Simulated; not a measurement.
# Which transitions make the dielectric constant of KI?

KI, cubic, space group Fm3̄m (No. 225); a = 7.066 Å. The response was computed with PBEsol and spin–orbit coupling, for independent particles, on a mesh of 8 × 8 × 8 k-points with the bands interpolated in between, with Gaussian lines of 0.17 eV full width.

All transitions between bands add to the electrons' share of the dielectric constant, ε∞, each weighted by the inverse of its energy.

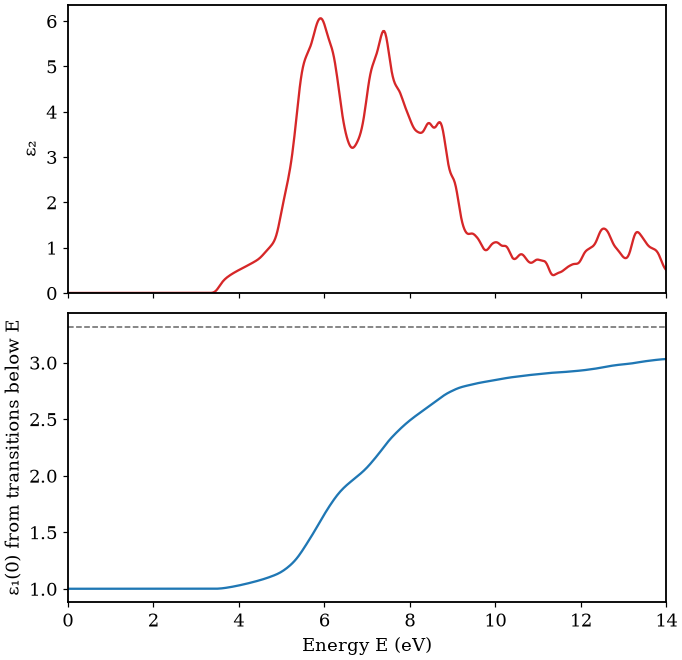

The lower curve adds up the transitions by ε₁(0) = 1 + (2/π) ∫ ε₂(E)/E dE, from zero to the energy on the axis. The dashed line marks where the run's own curve of ε₁ starts, 3.32. Half of what exceeds 1 is reached at 7.2 eV; transitions above 10 eV add 0.47. The integral ends at 3.03; the missing 0.29 belongs to transitions beyond the plot. Weighted with E instead of 1/E, the same integral counts electrons: up to 14 eV it comes to 7.3 electrons for each KI.

Without local fields ε∞ as a rule comes out larger than with them. The attraction between electron and hole is left out; it would move strength to lower energies. PBEsol as a rule gives too small a gap, and with it too large a dielectric constant.

Cost of the run (SCF, optical response and bands, PBEsol, spin-orbit, KI, 2 atoms, k-mesh 6×6×6, cutoff 420 eV, dense mesh 8×8×8): 50 s of wall time on 4 threads of Intel Xeon Platinum 8375C at 2.90GHz (Ice Lake), shared host.
